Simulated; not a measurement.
# Molecular dynamics, with input and output: C3H3FSZn (part 1 of 2)

- system: C3H3FSZn, SMILES F[C]1([ZnH])C=CS1
- method: RKS r2SCAN-d3bjatm/def2-SVP

The geometry comes from this level: PBE0-D4/def2-TZVP. Figures and captions count atoms from 1; the log counts them from 0 in places.

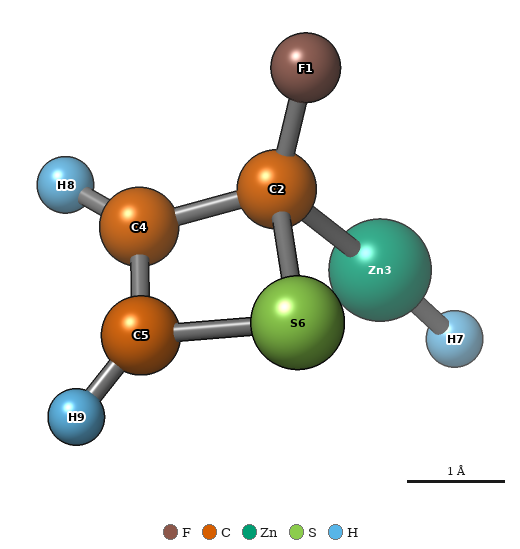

*The structure as given in the input (ball-and-stick view, seen at a tilt; atoms are numbered from 1 in the order of the input). Sticks mark near contacts.*

Bond lengths as drawn: C–C 1.34 to 1.48 Å, C–F 1.36 Å, C–H 1.08 Å, C–S 1.76 to 1.89 Å, C–Zn 1.98 Å and H–Zn 1.53 Å.

**Input file**
```yaml
crystal:
  periodic: [false, false, false]
  atoms:
    - {symbol: F, position_ang: [-0.884776, -1.270210, 1.589035]}
    - {symbol: C, position_ang: [-0.216979, -0.516859, 0.673983]}
    - {symbol: Zn, position_ang: [1.447204, 0.417435, 1.195275]}
    - {symbol: C, position_ang: [-0.997411, 0.317633, -0.270122]}
    - {symbol: C, position_ang: [-0.456757, -0.105267, -1.424880]}
    - {symbol: S, position_ang: [0.502927, -1.440832, -0.806085]}
    - {symbol: H, position_ang: [2.734727, 1.184669, 1.524151]}
    - {symbol: H, position_ang: [-1.683301, 1.125876, -0.048952]}
    - {symbol: H, position_ang: [-0.445645, 0.287553, -2.432414]}
basis:
  gaussian: {orbitals: def2-SVP}
hamiltonian: {xc: {name: r2SCAN}, dispersion: d3bjatm}
md: {timestep: 1 fs, n_steps: 50, ensemble: nve, temperature: 500, initial_velocities: maxwell_boltzmann, seed: 706}
```

Launched with:
```bash
dft run in.yaml --threads 4 --pin off --events-out ev --progress --plain --max-ram 10444MiB
```

**What the program printed**
```
Functional definition: r2SCAN
  name "r2SCAN"
  cite "Furness, Kaplan, Ning, Perdew & Sun, J. Phys. Chem. Lett. 11, 8208 (2020) doi:10.1021/acs.jpclett.0c02405"
  cite "Furness, Kaplan, Ning, Perdew & Sun, J. Phys. Chem. Lett. 11, 9248 (2020) doi:10.1021/acs.jpclett.0c03077"
  parent r2scan
  parameter k0 = 0.174
  parameter k1 = 0.065
  parameter a1 = 4.9479
  exchange = r2scan_x(k0 = k0, k1 = k1, a1 = a1)
  correlation = r2scan_c
1359 factors; their error is unknown
mean field evaluation 1: about -65099.6585 eV, gradient 7.1e1 eV
mean field evaluation 2: about -65053.8029 eV, gradient 1.4e2 eV
mean field evaluation 4: about -65110.1173 eV, gradient 1.6e1 eV
mean field evaluation 8: about -65110.7962 eV, gradient 1.0e-1 eV
mean field evaluation 16: about -65110.7084 eV, gradient 2.9e-3 eV
mean field -65110.70838459 eV, -2392.7743995103 hartree, gradient 6.4e-5 eV, S^2 0.000000; 0 other end points of the search recorded, 0 dependent functions left out
the calculation of the forces begins
reference -65110.70839812 eV, -2392.7744000075 hartree; 38, 38 occupied and 82, 82 virtual orbitals, 1359 factors
md step     0: t =     0.00 fs  T =   500.0 K  F+E_penalty+E_count = -65110.77505237 eV  E_kin = 0.452410 eV  conserved = -65110.32264238 eV  (33 SCF iters)
these checks for a lower state are left out or cut short: starts, cluster_reference, orbital_swaps, neighbouring_geometries, increment
1359 factors; their error is unknown
mean field -65110.67976278 eV, -2392.7733476781 hartree, gradient 2.6e-5 eV, S^2 0.000000; 0 other end points of the search recorded, 0 dependent functions left out
the calculation of the forces begins
reference -65110.67977626 eV, -2392.7733481738 hartree; 38, 38 occupied and 82, 82 virtual orbitals, 1359 factors
md step     1: t =     1.00 fs  T =   470.5 K  F+E_penalty+E_count = -65110.74643574 eV  E_kin = 0.425759 eV  conserved = -65110.32067631 eV  (32 SCF iters, 3 dispersion substeps)
[... from here on the SCF iterations and repeated set-up lines of each step are left out, up to the last step ...]
md step     2: t =     2.00 fs  T =   434.5 K  F+E_penalty+E_count = -65110.71255813 eV  E_kin = 0.393189 eV  conserved = -65110.31936962 eV  (34 SCF iters, 3 dispersion substeps)
md step     3: t =     3.00 fs  T =   410.9 K  F+E_penalty+E_count = -65110.69214726 eV  E_kin = 0.371812 eV  conserved = -65110.32033505 eV  (34 SCF iters, 3 dispersion substeps)
md step     4: t =     4.00 fs  T =   388.4 K  F+E_penalty+E_count = -65110.67274903 eV  E_kin = 0.351475 eV  conserved = -65110.32127444 eV  (33 SCF iters, 3 dispersion substeps)
md step     5: t =     5.00 fs  T =   354.4 K  F+E_penalty+E_count = -65110.64111450 eV  E_kin = 0.320639 eV  conserved = -65110.32047502 eV  (33 SCF iters, 3 dispersion substeps)
md step     6: t =     6.00 fs  T =   319.6 K  F+E_penalty+E_count = -65110.60824730 eV  E_kin = 0.289170 eV  conserved = -65110.31907733 eV  (32 SCF iters, 3 dispersion substeps)
md step     7: t =     7.00 fs  T =   305.0 K  F+E_penalty+E_count = -65110.59465346 eV  E_kin = 0.275944 eV  conserved = -65110.31870982 eV  (33 SCF iters, 3 dispersion substeps)
md step     8: t =     8.00 fs  T =   316.1 K  F+E_penalty+E_count = -65110.60583297 eV  E_kin = 0.286020 eV  conserved = -65110.31981270 eV  (35 SCF iters, 3 dispersion substeps)
md step     9: t =     9.00 fs  T =   335.7 K  F+E_penalty+E_count = -65110.62521175 eV  E_kin = 0.303783 eV  conserved = -65110.32142852 eV  (35 SCF iters, 3 dispersion substeps)
md step    10: t =    10.00 fs  T =   339.9 K  F+E_penalty+E_count = -65110.62933792 eV  E_kin = 0.307578 eV  conserved = -65110.32176030 eV  (35 SCF iters, 3 dispersion substeps)
md step    11: t =    11.00 fs  T =   325.6 K  F+E_penalty+E_count = -65110.61471325 eV  E_kin = 0.294617 eV  conserved = -65110.32009635 eV  (35 SCF iters, 3 dispersion substeps)
md step    12: t =    12.00 fs  T =   317.6 K  F+E_penalty+E_count = -65110.60601493 eV  E_kin = 0.287331 eV  conserved = -65110.31868395 eV  (35 SCF iters, 3 dispersion substeps)
md step    13: t =    13.00 fs  T =   335.4 K  F+E_penalty+E_count = -65110.62320744 eV  E_kin = 0.303475 eV  conserved = -65110.31973217 eV  (34 SCF iters, 3 dispersion substeps)
md step    14: t =    14.00 fs  T =   364.9 K  F+E_penalty+E_count = -65110.65163960 eV  E_kin = 0.330151 eV  conserved = -65110.32148906 eV  (35 SCF iters, 3 dispersion substeps)
md step    15: t =    15.00 fs  T =   380.0 K  F+E_penalty+E_count = -65110.66547416 eV  E_kin = 0.343816 eV  conserved = -65110.32165840 eV  (35 SCF iters, 3 dispersion substeps)
md step    16: t =    16.00 fs  T =   375.9 K  F+E_penalty+E_count = -65110.66079601 eV  E_kin = 0.340149 eV  conserved = -65110.32064666 eV  (35 SCF iters, 3 dispersion substeps)
md step    17: t =    17.00 fs  T =   366.8 K  F+E_penalty+E_count = -65110.65178537 eV  E_kin = 0.331855 eV  conserved = -65110.31993010 eV  (35 SCF iters, 3 dispersion substeps)
md step    18: t =    18.00 fs  T =   363.1 K  F+E_penalty+E_count = -65110.64882850 eV  E_kin = 0.328552 eV  conserved = -65110.32027641 eV  (34 SCF iters, 3 dispersion substeps)
md step    19: t =    19.00 fs  T =   359.3 K  F+E_penalty+E_count = -65110.64638570 eV  E_kin = 0.325099 eV  conserved = -65110.32128653 eV  (34 SCF iters, 3 dispersion substeps)
md step    20: t =    20.00 fs  T =   340.4 K  F+E_penalty+E_count = -65110.62959577 eV  E_kin = 0.308018 eV  conserved = -65110.32157812 eV  (35 SCF iters, 3 dispersion substeps)
md step    21: t =    21.00 fs  T =   304.3 K  F+E_penalty+E_count = -65110.59545321 eV  E_kin = 0.275337 eV  conserved = -65110.32011669 eV  (35 SCF iters, 3 dispersion substeps)
md step    22: t =    22.00 fs  T =   274.0 K  F+E_penalty+E_count = -65110.56627253 eV  E_kin = 0.247891 eV  conserved = -65110.31838106 eV  (35 SCF iters, 3 dispersion substeps)
md step    23: t =    23.00 fs  T =   273.9 K  F+E_penalty+E_count = -65110.56677989 eV  E_kin = 0.247795 eV  conserved = -65110.31898520 eV  (35 SCF iters, 3 dispersion substeps)
md step    24: t =    24.00 fs  T =   295.5 K  F+E_penalty+E_count = -65110.58838737 eV  E_kin = 0.267352 eV  conserved = -65110.32103575 eV  (35 SCF iters, 3 dispersion substeps)
md step    25: t =    25.00 fs  T =   309.0 K  F+E_penalty+E_count = -65110.60135143 eV  E_kin = 0.279625 eV  conserved = -65110.32172678 eV  (35 SCF iters, 3 dispersion substeps)
md step    26: t =    26.00 fs  T =   302.1 K  F+E_penalty+E_count = -65110.59419564 eV  E_kin = 0.273380 eV  conserved = -65110.32081533 eV  (35 SCF iters, 3 dispersion substeps)
md step    27: t =    27.00 fs  T =   287.2 K  F+E_penalty+E_count = -65110.57964023 eV  E_kin = 0.259830 eV  conserved = -65110.31981027 eV  (35 SCF iters, 3 dispersion substeps)
md step    28: t =    28.00 fs  T =   280.0 K  F+E_penalty+E_count = -65110.57308962 eV  E_kin = 0.253386 eV  conserved = -65110.31970341 eV  (35 SCF iters, 3 dispersion substeps)
md step    29: t =    29.00 fs  T =   283.2 K  F+E_penalty+E_count = -65110.57666521 eV  E_kin = 0.256262 eV  conserved = -65110.32040332 eV  (34 SCF iters, 3 dispersion substeps)
md step    30: t =    30.00 fs  T =   286.5 K  F+E_penalty+E_count = -65110.58021419 eV  E_kin = 0.259222 eV  conserved = -65110.32099218 eV  (34 SCF iters, 3 dispersion substeps)
md step    31: t =    31.00 fs  T =   282.2 K  F+E_penalty+E_count = -65110.57573810 eV  E_kin = 0.255322 eV  conserved = -65110.32041622 eV  (34 SCF iters, 3 dispersion substeps)
md step    32: t =    32.00 fs  T =   280.1 K  F+E_penalty+E_count = -65110.57253599 eV  E_kin = 0.253477 eV  conserved = -65110.31905853 eV  (34 SCF iters, 3 dispersion substeps)
md step    33: t =    33.00 fs  T =   299.2 K  F+E_penalty+E_count = -65110.58982263 eV  E_kin = 0.270689 eV  conserved = -65110.31913350 eV  (34 SCF iters, 3 dispersion substeps)
md step    34: t =    34.00 fs  T =   336.6 K  F+E_penalty+E_count = -65110.62564685 eV  E_kin = 0.304545 eV  conserved = -65110.32110232 eV  (34 SCF iters, 3 dispersion substeps)
md step    35: t =    35.00 fs  T =   363.8 K  F+E_penalty+E_count = -65110.65152038 eV  E_kin = 0.329204 eV  conserved = -65110.32231592 eV  (34 SCF iters, 3 dispersion substeps)
md step    36: t =    36.00 fs  T =   362.0 K  F+E_penalty+E_count = -65110.64894943 eV  E_kin = 0.327513 eV  conserved = -65110.32143619 eV  (34 SCF iters, 3 dispersion substeps)
md step    37: t =    37.00 fs  T =   342.6 K  F+E_penalty+E_count = -65110.62979943 eV  E_kin = 0.309951 eV  conserved = -65110.31984823 eV  (33 SCF iters, 3 dispersion substeps)
md step    38: t =    38.00 fs  T =   329.7 K  F+E_penalty+E_count = -65110.61753429 eV  E_kin = 0.298309 eV  conserved = -65110.31922482 eV  (34 SCF iters, 3 dispersion substeps)
md step    39: t =    39.00 fs  T =   333.4 K  F+E_penalty+E_count = -65110.62170823 eV  E_kin = 0.301702 eV  conserved = -65110.32000651 eV  (34 SCF iters, 3 dispersion substeps)
md step    40: t =    40.00 fs  T =   342.1 K  F+E_penalty+E_count = -65110.63078019 eV  E_kin = 0.309505 eV  conserved = -65110.32127564 eV  (33 SCF iters, 3 dispersion substeps)
md step    41: t =    41.00 fs  T =   337.1 K  F+E_penalty+E_count = -65110.62646759 eV  E_kin = 0.305017 eV  conserved = -65110.32145076 eV  (34 SCF iters, 3 dispersion substeps)
md step    42: t =    42.00 fs  T =   317.2 K  F+E_penalty+E_count = -65110.60713767 eV  E_kin = 0.286983 eV  conserved = -65110.32015443 eV  (34 SCF iters, 3 dispersion substeps)
md step    43: t =    43.00 fs  T =   300.7 K  F+E_penalty+E_count = -65110.59158029 eV  E_kin = 0.272084 eV  conserved = -65110.31949663 eV  (33 SCF iters, 3 dispersion substeps)
md step    44: t =    44.00 fs  T =   296.0 K  F+E_penalty+E_count = -65110.58873746 eV  E_kin = 0.267824 eV  conserved = -65110.32091301 eV  (35 SCF iters, 3 dispersion substeps)
md step    45: t =    45.00 fs  T =   283.7 K  F+E_penalty+E_count = -65110.57889672 eV  E_kin = 0.256738 eV  conserved = -65110.32215864 eV  (35 SCF iters, 3 dispersion substeps)
md step    46: t =    46.00 fs  T =   246.4 K  F+E_penalty+E_count = -65110.54424292 eV  E_kin = 0.222981 eV  conserved = -65110.32126208 eV  (35 SCF iters, 3 dispersion substeps)
md step    47: t =    47.00 fs  T =   196.8 K  F+E_penalty+E_count = -65110.49736637 eV  E_kin = 0.178046 eV  conserved = -65110.31932041 eV  (35 SCF iters, 3 dispersion substeps)
md step    48: t =    48.00 fs  T =   164.4 K  F+E_penalty+E_count = -65110.46703048 eV  E_kin = 0.148726 eV  conserved = -65110.31830456 eV  (34 SCF iters, 3 dispersion substeps)
md step    49: t =    49.00 fs  T =   165.4 K  F+E_penalty+E_count = -65110.46866187 eV  E_kin = 0.149646 eV  conserved = -65110.31901562 eV  (35 SCF iters, 3 dispersion substeps)
these checks for a lower state are left out or cut short: starts, cluster_reference, orbital_swaps, neighbouring_geometries, increment
1359 factors; their error is unknown
mean field evaluation 416: about -65110.4237 eV, gradient 7.6e-6 eV
mean field -65110.42374514 eV, -2392.7639392034 hartree, gradient 7.7e-6 eV, S^2 0.000000; 0 other end points of the search recorded, 0 dependent functions left out
the calculation of the forces begins
reference -65110.42375851 eV, -2392.7639396950 hartree; 38, 38 occupied and 82, 82 virtual orbitals, 1359 factors
1359 factors; their error is unknown
mean field -65110.42374514 eV, -2392.7639392034 hartree, gradient 1.3e-5 eV, S^2 0.000000; 1 other end points of the search recorded, 0 dependent functions left out
the calculation of the forces begins
reference -65110.42375851 eV, -2392.7639396950 hartree; 38, 38 occupied and 82, 82 virtual orbitals, 1359 factors
md step    50: t =    50.00 fs  T =   189.0 K  F+E_penalty+E_count = -65110.49167120 eV  E_kin = 0.171002 eV  conserved = -65110.32066962 eV  (34 SCF iters, 3 dispersion substeps)
```

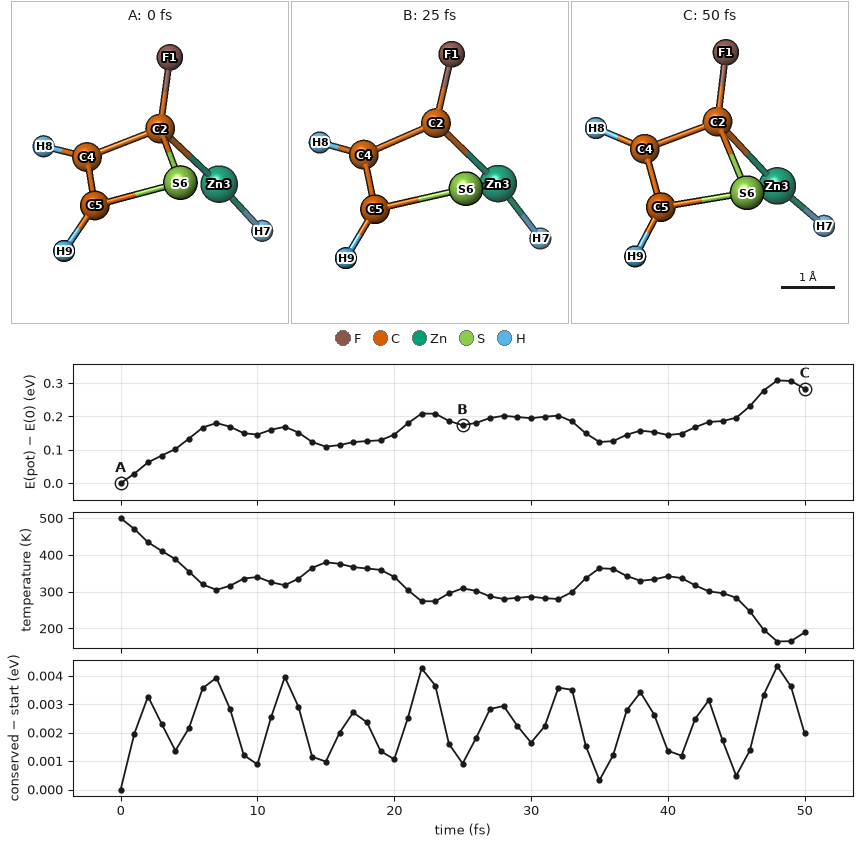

*Frames of the molecular dynamics (ball-and-stick, seen at a tilt) above the curves, on which the letters mark them.*

The trajectory kept here has 51 frames over 50 fs. The temperature starts at 500 K, ranges from 164 to 500 K and averages 289 K over the second half. The potential energy ends 0.283 eV above its first value. The conserved quantity stays within 0.0043 eV. After an unweighted best fit of the last frame on the first, the root-mean-square displacement is 0.24 Å.

```
Total energy: -65110.49168458 eV, -2392.7664359320 hartree
Atom 0 at    -1.005375    -1.156768     1.725701 Å, force    -0.282780    -1.206095     0.592815 eV/Å
Atom 1 at    -0.344407    -0.506167     0.788896 Å, force    -0.100534     1.262998     0.155798 eV/Å
Atom 2 at     1.414399     0.316583     1.070975 Å, force    -0.345356    -0.016702     0.283174 eV/Å
Atom 3 at    -1.141548     0.226000    -0.208942 Å, force     0.498867    -0.064328    -0.755122 eV/Å
Atom 4 at    -0.347985    -0.040920    -1.300086 Å, force    -1.107358     0.776131    -0.649507 eV/Å
Atom 5 at     0.707885    -1.281882    -0.749271 Å, force     0.228492    -1.353703     0.420415 eV/Å
Atom 6 at     2.684460     0.943327     1.474279 Å, force     0.694855     0.451017     0.120627 eV/Å
Atom 7 at    -2.040338     0.858635    -0.023564 Å, force     0.689436    -0.279621    -0.206276 eV/Å
Atom 8 at    -0.216575     0.341594    -2.313766 Å, force    -0.275622     0.430302     0.038077 eV/Å
Dipole moment:    -0.101256     0.239829    -0.130898 e Å
```

**Trajectory as extended XYZ (Å, eV, eV/Å), 22 of the 51 frames kept, from step=0 to step=50**
```
9
Properties=species:S:1:pos:R:3:forces:R:3 step=0 time_fs=0.0 energy=-65110.77505 temperature=500.0
F    -0.8848   -1.2702    1.5890   -0.0340  -0.0325   0.0781
C    -0.2170   -0.5169    0.6740   -0.1080   0.1132   0.4417
Zn    1.4472    0.4174    1.1953   -0.0258  -0.0152  -0.1049
C    -0.9974    0.3176   -0.2701   -0.1791   0.1805   0.4988
C    -0.4568   -0.1053   -1.4249    0.1308  -0.0986  -0.2798
S     0.5029   -1.4408   -0.8061    0.5232  -0.5474  -0.2771
H     2.7347    1.1847    1.5242   -0.0716  -0.0355  -0.0267
H    -1.6833    1.1259   -0.0490   -0.2515   0.3073   0.0819
H    -0.4456    0.2876   -2.4324    0.0159   0.1283  -0.4120
9
Properties=species:S:1:pos:R:3:forces:R:3 step=2 time_fs=2.0 energy=-65110.71256 temperature=434.5
F    -0.8846   -1.2704    1.6040    0.1138   0.1888  -0.2516
C    -0.2290   -0.5082    0.6704   -0.1462  -0.0754   0.9756
Zn    1.4443    0.4115    1.1915    0.4223   0.2893  -0.0265
C    -1.0085    0.3259   -0.2713    0.4914  -0.7604   0.0457
C    -0.4451   -0.1167   -1.4100   -0.1899   0.2500  -0.3031
S     0.5114   -1.4312   -0.8090    0.5883  -0.8060   0.0552
H     2.7750    1.2061    1.5023   -0.5217  -0.3116  -0.1102
H    -1.6817    1.1290   -0.1171   -0.8138   0.9648   0.4129
H    -0.4335    0.2788   -2.4061    0.0558   0.2605  -0.7981
```

The run behind this (9 atoms in its input) took 65 s of wall time on 4 threads of AMD EPYC 9R45. The host was shared with other jobs. The program was a development build.
